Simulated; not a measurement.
# Lattice thermal conductivity of ZnS from first principles

ZnS (space group F4̄3m, No. 216); a = 5.297 Å. LDA force constants from the program, at the computed lattice constants; third-order terms from a 4 × 4 × 4 supercell, between atoms up to 4.5 Å apart, 21 × 21 × 21 phonon wavevectors.

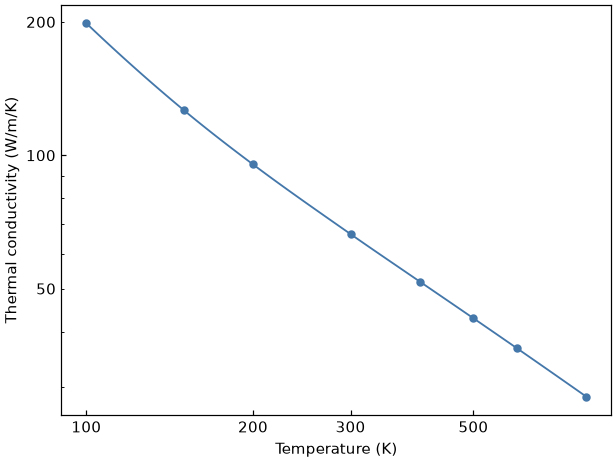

At 300 K the lattice conducts 66 W/m/K. From 300 K up the conductivity falls as T to the power −0.86, near but not exactly 1/T. Heat carried by coherences between modes is counted too, which can flatten the curve where phonons are strongly damped. Three-phonon scattering and scattering by natural isotopes are included, solved beyond the relaxation-time approximation. Four-phonon processes, which would lower the values, aren't included, nor are surfaces and defects, which limit real samples at low temperature.

Measured cost: 7.7 min on 1 × NVIDIA GB200 (shared by up to 2 runs) with 18 threads of Arm Neoverse V2, shared host (finite-displacement phonons and thermal conductivity, LDA, ZnS, 2 atoms in the unit cell, k-mesh 8×8×8, cutoff 420 eV, q-mesh 8×8×8, third-order supercell 4×4×4, dense mesh 21×21×21).
